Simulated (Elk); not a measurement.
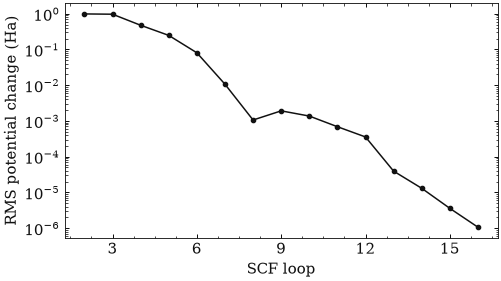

The plot shows the SCF loops of a calculation: RMS potential change. The target for the potential change is 10⁻⁶ Ha, and the program also tests an averaged energy change.

Program: Elk.

```
tasks
  0
  110
  115
  21

xctype
  20

rgkmax
  8.0

gmaxvr
  16.0

lmaxapw
  10

lmaxo
  7

lmaxi
  3

nrmtscf
  2.0

nempty
  8

epspot
  1e-06

epsengy
  1e-05

maxscl
  120

hmaxvr
  6.0

lradstp
  4

swidth
  0.002

tforce
  .true.

sppath
  './'

avec
  7.52885785312 0.00000000000 0.00000000000
  0.00000000000 5.36124750187 5.53911608362
  0.00000000000 -5.36124750187 5.53911608362

atoms
  3
  'Ba.in'
  1
  0.000000000000 0.000000000000 0.000000000000   0.000 0.000 0.000
  'Ti.in'
  1
  0.500000000000 0.507900000000 0.507900000000   0.000 0.000 0.000
  'O.in'
  3
  0.000000000000 0.492100000000 0.492100000000   0.000 0.000 0.000
  0.500000000000 0.502510000000 0.993710000000   0.000 0.000 0.000
  0.500000000000 0.993710000000 0.502510000000   0.000 0.000 0.000

ngridk
  6 6 6

plot1d
  9 40
  0.0000000000 0.0000000000 0.0000000000
  0.0000000000 0.5000000000 0.5000000000
  0.0000000000 0.5157978979 0.4842021021
  0.0000000000 0.4842021021 -0.4842021021
  0.0000000000 0.0000000000 0.0000000000
  0.5000000000 0.0000000000 0.0000000000
  0.5000000000 0.4842021021 -0.4842021021
  0.5000000000 0.5157978979 0.4842021021
  0.5000000000 0.5000000000 0.5000000000
```

Run as:
```bash
OMP_NUM_THREADS=2 elk
```

**How did this run end?**

It was still iterating, at step 16, when the time limit ended it. The potential change is still falling at the last step (down to 1.1 × 10⁻⁶).

**What is the potential change at the start and at the end?**

It starts near 1 and ends near 10⁻⁶ Ha.

The Elk run behind this (5 atoms in its input) was stopped at its time limit after 9.6 min of wall time on 2 threads of Arm Neoverse V2. The host was shared with other jobs, which can slow a run.
